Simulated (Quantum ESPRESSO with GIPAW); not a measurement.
# Parts of the ¹⁷O shielding in Al₂O₃

Al₂O₃, monoclinic, space group C2/c (No. 15). Shieldings were computed by the GIPAW method with PBEsol in Quantum ESPRESSO, after the atoms had been relaxed in the given cell. The method adds up four parts: the currents of the core electrons, of the valence electrons as smooth waves, and two corrections for what these waves miss close to the nucleus, one diamagnetic and one paramagnetic.

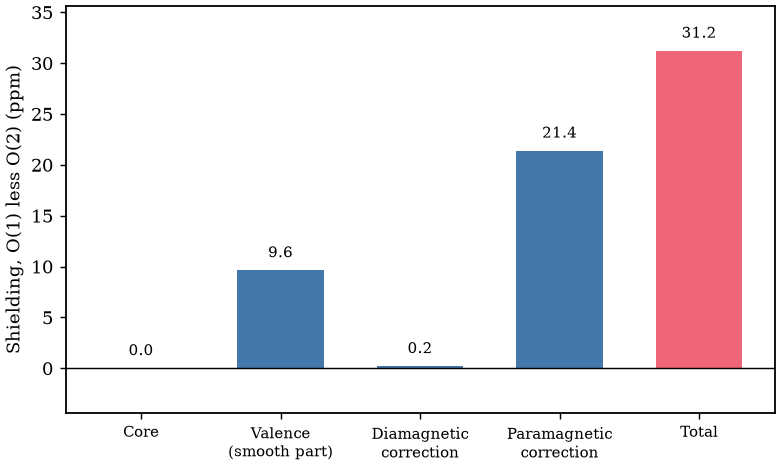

| site | neighbours | core | valence | diamagnetic corr. | paramagnetic corr. | shielding (ppm) |
| --- | --- | --- | --- | --- | --- | --- |
| O(2) | four Al at 1.87 to 2.02 Å | 270.5 | 44.0 | 17.9 | −174.3 | 158.1 |
| O(1) | three Al at 1.77 to 1.89 Å | 270.5 | 53.6 | 18.1 | −152.9 | 189.3 |

O(1) is shielded by 31.2 ppm more than O(2). Most of this, 21.4 ppm, comes from the paramagnetic correction. The core, though it shields strongly, is taken from the free atom and drops out of the difference. The paramagnetic part depends on how easily the field mixes filled with empty states around the atom, which is where neighbours and bonds tell. Al₂O₃ normally takes another structure (R3̄c).

Wall times in the study that this comes from, which may hold more runs than are used here (PBEsol, Al2O3, 10 atoms, k-mesh 4×4×4, cutoff 55 Ry), all on 4 MPI ranks of Arm Neoverse V1, shared host:

| program | run | wall time |
| --- | --- | --- |
| Quantum ESPRESSO's pw.x | SCF | 2.2 min |
| Quantum ESPRESSO's gipaw.x | NMR shieldings | 10 min |

Each time is that of one step. Some steps read the files of earlier runs, which need not all be listed here.

[This study's Quantum ESPRESSO runs used a patched development version (8.0dev).]
